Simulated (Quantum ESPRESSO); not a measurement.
# Osmium (P6_3/mmc): functionals and potentials for phonons

How much do the vibrations of Osmium (P6_3/mmc) move from one level of theory to another?

Main program and level: Quantum ESPRESSO 7.5; DFT LDA, scalar-relativistic, plane waves, PseudoDojo norm-conserving pseudopotentials.

## 1. The structure

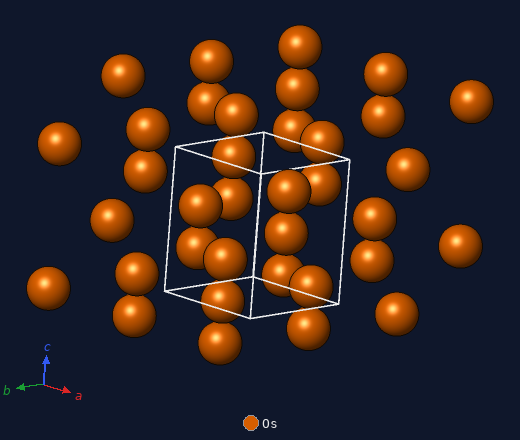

Start, viewed from a free direction; osmium orange. 3×3×2 cells are drawn.

## 2. A probe with smearing

Before anything dear is run, a loose run with smearing shows whether this is a metal and how far the cell is from rest.

File probe.in:

```
 &control
    calculation='scf',
    prefix='x',
    outdir='./tmp',
    pseudo_dir='./pseudo',
    tprnfor=.true.,
    tstress=.true.,
    verbosity='high',
 /
 &system
    ibrav=0,
    nat=2,
    ntyp=1,
    ecutwfc=74.0,
    occupations='smearing',
    smearing='gaussian',
    degauss=0.01,
 /
 &electrons
    conv_thr=1.0d-07,
    mixing_beta=0.7,
    electron_maxstep=100,
 /
ATOMIC_SPECIES
 Os    190.2300  Os.upf
CELL_PARAMETERS angstrom
     2.734100000    0.000000000    0.000000000
    -1.367050000    2.367800056    0.000000000
     0.000000000    0.000000000    4.319700000
ATOMIC_POSITIONS crystal
 Os     0.333333333   0.666666667   0.250000000
 Os     0.666666667   0.333333333   0.750000000
K_POINTS automatic
 9 9 4 0 0 0
```

Command:

```
> OMP_NUM_THREADS=1 mpirun -n 4 pw.x -nk 4 -in probe.in > probe.out
```

Log:

```text
[banners, grids, parts of the stress and lines that vanish by symmetry left out]
Program PWSCF v.7.5
     Message from routine setup:
     using ibrav=0 with symmetry is DISCOURAGED, use correct ibrav instead
[...]
kinetic-energy cutoff     =      74.0000  Ry
     charge density cutoff     =     296.0000  Ry
     scf convergence threshold =      1.0E-07
[...]
Exchange-correlation= SLA  PW   NOGX NOGC
                           (   1   4   0   0   0   0   0)
[...]
24 Sym. Ops., with inversion, found (12 have fractional translation)
[...]
(     0          1          0      )
                  (     0          0          1      )
[...]
(  0.0000000  1.0000000  0.0000000 )
                  (  0.0000000  0.0000000  1.0000000 )
[...]
(     0         -1          0      )       (  0.0000000 )
[...]
(  0.0000000  0.0000000  1.0000000 )
[...]
(    -1          0          0      )
                  (     0          0          1      )
[...]
( -0.8660254 -0.5000000  0.0000000 )
                  (  0.0000000  0.0000000  1.0000000 )
[...]
number of k points=    36  Gaussian smearing, width (Ry)=  0.0100
[...]
End of self-consistent calculation
[...]
the Fermi energy is    26.0212 ev
!    total energy              =    -405.10577363 Ry
[...]
convergence has been achieved in   5 iterations
[...]
atom    1 type  1   force =     0.00000000    0.00000000    0.00000000
     atom    2 type  1   force =     0.00000000   -0.00000000    0.00000000
[...]
Total force =     0.000000     Total SCF correction =     0.000000
[...]
total   stress  (Ry/bohr**3)                   (kbar)     P=      -95.45
[...]
XML data file, charge density, pseudopotentials, collected wavefunctions

   JOB DONE.
```

The job ended after 5.4 s (4 MPI ranks of Intel Xeon at 2.70GHz, shared host; 19 s of CPU time).

This step gave:

| Item | Value |
| --- | --- |
| volume per atom | 13.98 Å³ |
| pressure | -9.545 GPa |
| gap on the k-mesh | 0 eV |

No gap opens on this mesh, so smearing is kept; the start stands at -9.5 GPa.

## 3. Relaxation

The relaxation runs at a cutoff a fifth above that of the response, since stress converges more slowly with the basis than frequencies do. Forces and stress are brought to rest with tight thresholds.

File relax.in:

```
 &control
    calculation='vc-relax',
    prefix='x',
    outdir='./tmp',
    pseudo_dir='./pseudo',
    tprnfor=.true.,
    tstress=.true.,
    forc_conv_thr=2.0d-05,
    etot_conv_thr=1.0d-07,
    nstep=40,
 /
 &system
    ibrav=0,
    nat=2,
    ntyp=1,
    ecutwfc=89,
    occupations='smearing',
    smearing='mv',
    degauss=0.02,
 /
 &electrons
    conv_thr=1.0d-11,
    mixing_beta=0.7,
    electron_maxstep=100,
 /
 &ions
 /
 &cell
    press_conv_thr=0.2,
 /
ATOMIC_SPECIES
 Os    190.2300  Os.upf
CELL_PARAMETERS angstrom
     2.734100000    0.000000000    0.000000000
    -1.367050000    2.367800056    0.000000000
     0.000000000    0.000000000    4.319700000
ATOMIC_POSITIONS crystal
 Os     0.333333333   0.666666667   0.250000000
 Os     0.666666667   0.333333333   0.750000000
K_POINTS automatic
 15 15 8 0 0 0
```

Command:

```
> OMP_NUM_THREADS=1 mpirun -n 4 pw.x -nk 4 -in relax.in > relax.out
```

Log:

```text
[banners, grids, parts of the stress and lines that vanish by symmetry left out]
[banner, memory and clock lines left out]
Program PWSCF v.7.5

[...]
kinetic-energy cutoff     =      89.0000  Ry
     charge density cutoff     =     356.0000  Ry
     scf convergence threshold =      1.0E-11
[...]
energy convergence thresh.=      1.0E-07
     force convergence thresh. =      2.0E-05
     press convergence thresh. =      2.0E-01
     Exchange-correlation= SLA  PW   NOGX NOGC
                           (   1   4   0   0   0   0   0)
[...]
24 Sym. Ops., with inversion, found (12 have fractional translation)
[...]
number of k points=   135  Marzari-Vanderbilt smearing, width (Ry)=  0.0200
[...]
End of self-consistent calculation
[...]
the Fermi energy is    25.8920 ev
!    total energy              =    -405.10462639 Ry
[...]
convergence has been achieved in   8 iterations
[...]
atom    1 type  1   force =     0.00000000    0.00000000    0.00000000
     atom    2 type  1   force =     0.00000000    0.00000000    0.00000000
     Total force =     0.000000     Total SCF correction =     0.000000
[...]
total   stress  (Ry/bohr**3)                   (kbar)     P=      -97.37
[...]
number of bfgs steps    =   0
[...]
CELL_PARAMETERS (angstrom)
[...]
ATOMIC_POSITIONS (crystal)
Os               0.3333333330        0.6666666670        0.2500000000
Os               0.6666666670        0.3333333330        0.7500000000
[...]
New effective cutoffs (rho, wfc):  368.29   92.12
[...]
End of self-consistent calculation
[...]
the Fermi energy is    27.4990 ev
!    total energy              =    -405.10389985 Ry
[...]
convergence has been achieved in   5 iterations
[...]
atom    1 type  1   force =     0.00000000    0.00000000    0.00000000
     atom    2 type  1   force =     0.00000000    0.00000000    0.00000000
     Total force =     0.000000     Total SCF correction =     0.000000
[...]
total   stress  (Ry/bohr**3)                   (kbar)     P=      131.33
[...]
number of bfgs steps    =   1
[...]
CELL_PARAMETERS (angstrom)
[...]
ATOMIC_POSITIONS (crystal)
Os               0.3333333330        0.6666666670        0.2500000000
Os               0.6666666670        0.3333333330        0.7500000000
[...]
New effective cutoffs (rho, wfc):  361.38   90.37
[...]
End of self-consistent calculation
[...]
the Fermi energy is    26.5990 ev
!    total energy              =    -405.10606358 Ry
[...]
convergence has been achieved in   5 iterations
[...]
atom    1 type  1   force =     0.00000000    0.00000000    0.00000000
     atom    2 type  1   force =    -0.00000000   -0.00000000    0.00000000
     Total force =     0.000000     Total SCF correction =     0.000000
[...]
total   stress  (Ry/bohr**3)                   (kbar)     P=       -2.13
[...]
number of bfgs steps    =   1
[...]
CELL_PARAMETERS (angstrom)
[...]
ATOMIC_POSITIONS (crystal)
[...]
New effective cutoffs (rho, wfc):  361.31   90.38
[...]
End of self-consistent calculation
[...]
the Fermi energy is    26.6159 ev
!    total energy              =    -405.10606528 Ry
[...]
convergence has been achieved in   6 iterations
[...]
atom    1 type  1   force =    -0.00000000   -0.00000000    0.00000000
     atom    2 type  1   force =     0.00000000    0.00000000    0.00000000
     Total force =     0.000000     Total SCF correction =     0.000000
[...]
total   stress  (Ry/bohr**3)                   (kbar)     P=        0.11
[...]
number of bfgs steps    =   2
[...]
small trust_radius: resetting bfgs history
[...]
CELL_PARAMETERS (angstrom)
[...]
ATOMIC_POSITIONS (crystal)
[...]
New effective cutoffs (rho, wfc):  361.31   90.37
[...]
End of self-consistent calculation
[...]
the Fermi energy is    26.6141 ev
!    total energy              =    -405.10606528 Ry
[...]
convergence has been achieved in   4 iterations
[...]
atom    1 type  1   force =    -0.00000000   -0.00000000    0.00000000
     atom    2 type  1   force =     0.00000000    0.00000000    0.00000000
     Total force =     0.000000     Total SCF correction =     0.000000
[...]
total   stress  (Ry/bohr**3)                   (kbar)     P=       -0.13
[...]
bfgs converged in   5 scf cycles and   3 bfgs steps
[...]
End of BFGS Geometry Optimization
     Final enthalpy           =    -405.1060652805 Ry
     File ./tmp/x.bfgs deleted, as requested
[...]
CELL_PARAMETERS (angstrom)
[...]
ATOMIC_POSITIONS (crystal)
Os               0.3333333330        0.6666666670        0.2500000000
Os               0.6666666670        0.3333333330        0.7500000000
[...]
Final scf calculation at the relaxed structure.
[...]
kinetic-energy cutoff     =      89.0000  Ry
     charge density cutoff     =     356.0000  Ry
     scf convergence threshold =      1.0E-13
[...]
press convergence thresh. =      2.0E-01
     Exchange-correlation= SLA  PW   NOGX NOGC
                           (   1   4   0   0   0   0   0)
[...]
24 Sym. Ops., with inversion, found (12 have fractional translation)
[...]
number of k points=   135  Marzari-Vanderbilt smearing, width (Ry)=  0.0200
[...]
End of self-consistent calculation
[...]
the Fermi energy is    26.6141 ev
!    total energy              =    -405.10605942 Ry
[...]
convergence has been achieved in   9 iterations
[...]
atom    1 type  1   force =     0.00000000   -0.00000000   -0.00000000
     atom    2 type  1   force =    -0.00000000    0.00000000    0.00000000
     Total force =     0.000000     Total SCF correction =     0.000000
[...]
total   stress  (Ry/bohr**3)                   (kbar)     P=       -0.16
[...]
XML data file, charge density, pseudopotentials, collected wavefunctions
```

Wall time 1.7 min (4 MPI ranks); 6.7 min of CPU time.

Step by step:

```csv
step,energy less that of the first step (eV),largest force (eV/Å),pressure (GPa),volume (Å³)
1,0.0000,0.0000,-9.74,27.96
2,0.0099,0.0000,13.13,26.60
3,-0.0196,0.0000,-0.21,27.35
4,-0.0196,0.0000,0.01,27.33
5,-0.0196,0.0000,-0.01,27.34
6,-0.0195,0.0000,-0.02,27.34
```

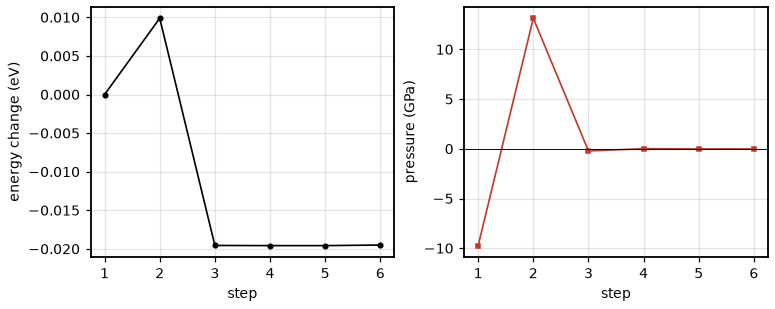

Energy and pressure along the relaxation.

```csv
"conventional cell, symmetrised",before,after,change
a (Å),2.734,2.713,-0.8 %
b (Å),2.734,2.713,-0.8 %
c (Å),4.320,4.288,-0.7 %
volume (Å³/atom),13.98,13.67,-2.3 %
```

The relaxed structure:

```
CELL_PARAMETERS angstrom
2.71324 0.00000 0.00000
-1.35662 2.34973 0.00000
0.00000 0.00000 4.28761
ATOMIC_POSITIONS crystal
Os 0.33333 0.66667 0.25000
Os 0.66667 0.33333 0.75000
```

The last row of the table of steps is pw.x's closing run on a basis chosen anew for the final cell, so its energy can jump.

Numbers from this step:

```
volume per atom : 13.67 Å³
pressure        : -0.016 GPa
```

The volume changes by -2.3 % from the cell with which this run began.

## 4. Ground state

Perturbation theory inherits every error of the wavefunctions, so the threshold is set near the limit of the arithmetic. Smearing stays on, as the first look found no gap above 0.3 eV.

File scf.in:

```
 &control
    calculation='scf',
    prefix='x',
    outdir='./tmp',
    pseudo_dir='./pseudo',
    tprnfor=.true.,
    tstress=.true.,
 /
 &system
    ibrav=0,
    nat=2,
    ntyp=1,
    ecutwfc=74.0,
    occupations='smearing',
    smearing='mv',
    degauss=0.02,
 /
 &electrons
    conv_thr=1.0d-12,
    mixing_beta=0.7,
    electron_maxstep=100,
 /
ATOMIC_SPECIES
 Os    190.2300  Os.upf
CELL_PARAMETERS angstrom
     2.713236644    0.000000000    0.000000000
    -1.356618322    2.349731861    0.000000000
     0.000000000    0.000000000    4.287612766
ATOMIC_POSITIONS crystal
 Os     0.333333333   0.666666667   0.250000000
 Os     0.666666667   0.333333333   0.750000000
K_POINTS automatic
 15 15 8 0 0 0
```

Command:

```
> OMP_NUM_THREADS=1 mpirun -n 4 pw.x -nk 4 -in scf.in > scf.out
```

Log:

```text
[banners, grids, parts of the stress and lines that vanish by symmetry left out]
[banner, memory and clock lines left out]
Program PWSCF v.7.5

[...]
kinetic-energy cutoff     =      74.0000  Ry
     charge density cutoff     =     296.0000  Ry
     scf convergence threshold =      1.0E-12
[...]
Exchange-correlation= SLA  PW   NOGX NOGC
                           (   1   4   0   0   0   0   0)
[...]
24 Sym. Ops., with inversion, found (12 have fractional translation)
[...]
number of k points=   135  Marzari-Vanderbilt smearing, width (Ry)=  0.0200
[...]
End of self-consistent calculation
[...]
the Fermi energy is    26.6141 ev
!    total energy              =    -405.10599330 Ry
[...]
convergence has been achieved in   9 iterations
[...]
atom    1 type  1   force =     0.00000000   -0.00000000    0.00000000
     atom    2 type  1   force =     0.00000000    0.00000000    0.00000000
     Total force =     0.000000     Total SCF correction =     0.000000
[...]
total   stress  (Ry/bohr**3)                   (kbar)     P=       -0.10
[...]
XML data file, charge density, pseudopotentials, collected wavefunctions
```

Run time: 20 s. Hardware: 4 MPI ranks.

This step gave:

- pressure: -0.01033 GPa

The cell stands at -0.010 GPa, close enough for phonons.

## 5. Zone-centre response

At q = 0 one unit cell holds all displacements; symmetry groups them into irreducible representations that are solved one by one. With smeared occupations no response to a homogeneous field can be asked.

File ph.in:

```
phonons
 &inputph
    prefix='x',
    outdir='./tmp',
    fildyn='g.dyn',
    tr2_ph=1.0d-18,
    alpha_mix(1)=0.4,
    nmix_ph=8,
 /
0.000000000000 0.000000000000 0.000000000000
```

Command:

```
> OMP_NUM_THREADS=1 mpirun -n 4 ph.x -nk 4 -in ph.in > ph.out
```

Log:

```text
[banners, grids, parts of the stress and lines that vanish by symmetry left out]
[banner, memory and clock lines left out]
Program PHONON v.7.5

     ./tmp/x.save/

     IMPORTANT: XC functional enforced from input :
     Exchange-correlation= PW
                           (   1   4   0   0   0   0   0)
     Any further DFT definition will be discarded
     Please, verify this is what you really want

     G-vector sticks info

     Reading collected, re-writing distributed wavefunctions in ./tmp/

     Number and degeneracy of irreps per q-point
       N         xq(1)         xq(2)         xq(3)   N irreps
       1   0.000000000   0.000000000   0.000000000       4
        1   2   1   2

     Calculation of q =    0.0000000   0.0000000   0.0000000

     phonons

     bravais-lattice index     =            0
     lattice parameter (alat)  =       5.1273  a.u.
     unit-cell volume          =     184.4668 (a.u.)^3
     number of atoms/cell      =            2
     number of atomic types    =            1
     kinetic-energy cut-off    =      74.0000  Ry
     charge density cut-off    =     296.0000  Ry
     convergence threshold     =      1.0E-18
     beta                      =       0.4000
     number of iterations used =            8
     Exchange-correlation= PW
                           (   1   4   0   0   0   0   0)

     celldm(1)=    5.12727  celldm(2)=    0.00000  celldm(3)=    0.00000
     celldm(4)=    0.00000  celldm(5)=    0.00000  celldm(6)=    0.00000

     crystal axes: (cart. coord. in units of alat)
               a(1) = (  1.0000  0.0000  0.0000 )
               a(2) = ( -0.5000  0.8660  0.0000 )
               a(3) = (  0.0000  0.0000  1.5803 )

     reciprocal axes: (cart. coord. in units 2 pi/alat)
               b(1) = (  1.0000  0.5774 -0.0000 )
               b(2) = (  0.0000  1.1547  0.0000 )
               b(3) = (  0.0000 -0.0000  0.6328 )

     Atoms inside the unit cell:

     Cartesian axes

     site n.  atom      mass           positions (alat units)
        1  Os    190.2300   tau(    1) = (   -0.00000    0.57735    0.39506  )
        2  Os    190.2300   tau(    2) = (    0.50000    0.28868    1.18519  )

     Computing dynamical matrix for
                    q = (   0.0000000   0.0000000   0.0000000 )

     25 Sym.Ops. (with q -> -q+G )

     G cutoff =  197.1084  (  15843 G-vectors)     FFT grid: ( 30, 30, 48)

     number of k points=   135  Marzari-Vanderbilt smearing, width (Ry)=  0.0200

     PseudoPot. # 1 for Os read from file:
     ./pseudo/Os.upf
     Pseudo is Norm-conserving + core correction, Zval = 16.0
     Using radial grid of 1312 points,  8 beta functions with:
                l(1) =   0
                l(2) =   0
                l(3) =   1
                l(4) =   1
                l(5) =   2
                l(6) =   2
                l(7) =   3
                l(8) =   3

     Mode symmetry, D_6h(6/mmm) point group:

     Atomic displacements:
     There are    4 irreducible representations

     Representation     1      1 modes -  To be done

     Representation     2      2 modes -  To be done

     Representation     3      1 modes -  To be done

     Representation     4      2 modes -  To be done

     Alpha used in Ewald sum =   2.8000

     Representation #   1 mode #   1

     Self-consistent Calculation
      iter #   1   av.it.:   8.4
      thresh= 1.000E-02 alpha_mix =  0.400 |ddv_scf|^2 =  1.072E-03
      iter #   2   av.it.:   9.6
      thresh= 3.275E-03 alpha_mix =  0.400 |ddv_scf|^2 =  1.405E-04
      iter #   3   av.it.:   9.2
      thresh= 1.185E-03 alpha_mix =  0.400 |ddv_scf|^2 =  1.011E-07
      iter #   4   av.it.:  10.3
      thresh= 3.180E-05 alpha_mix =  0.400 |ddv_scf|^2 =  3.263E-09
      iter #   5   av.it.:  10.5
      thresh= 5.713E-06 alpha_mix =  0.400 |ddv_scf|^2 =  1.314E-10
      iter #   6   av.it.:  11.0
      thresh= 1.146E-06 alpha_mix =  0.400 |ddv_scf|^2 =  1.406E-12
      iter #   7   av.it.:  10.7
      thresh= 1.186E-07 alpha_mix =  0.400 |ddv_scf|^2 =  3.791E-14
      iter #   8   av.it.:  10.8
      thresh= 1.947E-08 alpha_mix =  0.400 |ddv_scf|^2 =  1.982E-15
      iter #   9   av.it.:  10.7
      thresh= 4.452E-09 alpha_mix =  0.400 |ddv_scf|^2 =  2.132E-18
      iter #  10   av.it.:  10.6
      thresh= 1.460E-10 alpha_mix =  0.400 |ddv_scf|^2 =  5.745E-19

     End of self-consistent calculation

     Convergence has been achieved

     Representation #   2 modes #   2   3

     Self-consistent Calculation
      iter #   1   av.it.:   7.8
      thresh= 1.000E-02 alpha_mix =  0.400 |ddv_scf|^2 =  6.663E-06
      iter #   2   av.it.:  10.7
      thresh= 2.581E-04 alpha_mix =  0.400 |ddv_scf|^2 =  6.143E-07
      iter #   3   av.it.:  11.3
      thresh= 7.837E-05 alpha_mix =  0.400 |ddv_scf|^2 =  4.960E-09
      iter #   4   av.it.:  12.1
      thresh= 7.042E-06 alpha_mix =  0.400 |ddv_scf|^2 =  7.400E-11
[...]
End of self-consistent calculation

     Convergence has been achieved

     Representation #   3 mode #   4

     Self-consistent Calculation
[...]
End of self-consistent calculation

     Convergence has been achieved

     Representation #   4 modes #   5   6

     Self-consistent Calculation
[...]
iter #   4   av.it.:  12.1
      thresh= 6.913E-06 alpha_mix =  0.400 |ddv_scf|^2 =  3.240E-11
      iter #   5   av.it.:  11.8
      thresh= 5.692E-07 alpha_mix =  0.400 |ddv_scf|^2 =  4.373E-12
      iter #   6   av.it.:  11.7
      thresh= 2.091E-07 alpha_mix =  0.400 |ddv_scf|^2 =  3.547E-13
      iter #   7   av.it.:  11.9
      thresh= 5.955E-08 alpha_mix =  0.400 |ddv_scf|^2 =  1.855E-15
      iter #   8   av.it.:  12.0
      thresh= 4.307E-09 alpha_mix =  0.400 |ddv_scf|^2 =  5.661E-17
      iter #   9   av.it.:  12.0
      thresh= 7.524E-10 alpha_mix =  0.400 |ddv_scf|^2 =  2.058E-18
      iter #  10   av.it.:  12.1
      thresh= 1.435E-10 alpha_mix =  0.400 |ddv_scf|^2 =  3.433E-21

     End of self-consistent calculation

     Convergence has been achieved

     Number of q in the star =    1
     List of q in the star:
          1   0.000000000   0.000000000   0.000000000

     Diagonalizing the dynamical matrix

     q = (    0.000000000   0.000000000   0.000000000 )

 **************************************************************************
     freq (    1) =       0.010445 [THz] =       0.348410 [cm-1]
     freq (    2) =       0.010445 [THz] =       0.348410 [cm-1]
     freq (    3) =       0.014504 [THz] =       0.483788 [cm-1]
     freq (    4) =       5.093769 [THz] =     169.909848 [cm-1]
     freq (    5) =       5.093769 [THz] =     169.909848 [cm-1]
     freq (    6) =       6.894260 [THz] =     229.967757 [cm-1]
 **************************************************************************

     Mode symmetry, D_6h(6/mmm) point group:

     freq (   1-   2) =          0.3  [cm-1]   --> E_1u            I
     freq (   3-   3) =          0.5  [cm-1]   --> A_2u            I
     freq (   4-   5) =        169.9  [cm-1]   --> E_2g            R
     freq (   6-   6) =        230.0  [cm-1]   --> B_1g
```

Elapsed: 5.1 min, on 4 MPI ranks.

Numbers from this step:

```yaml
largest_acoustic_frequency_at_the_zone_centre_before_the_sum_rule: 0.48 cm⁻¹
highest_optical_zone_centre_mode_no_lo_to_term: 230.0 cm⁻¹
lowest_optical_zone_centre_mode: 169.9 cm⁻¹
```

The acoustic modes at Γ come out as far as 0.5 cm⁻¹ from zero, where they should vanish, a small numerical error.

[end of part 1 of 3]

[Host names and launcher messages were left out of these logs when they were recorded.]

[Logs are printed without paths, hosts, clocks, repeated set-up lines and the standing remarks that a program may print on its own settings, such as how far it seeks lower states.]

[Hosts, paths, dates, database ids (printed as entryN), source tags and the programs' standing remarks are cut or masked in the printed files.]
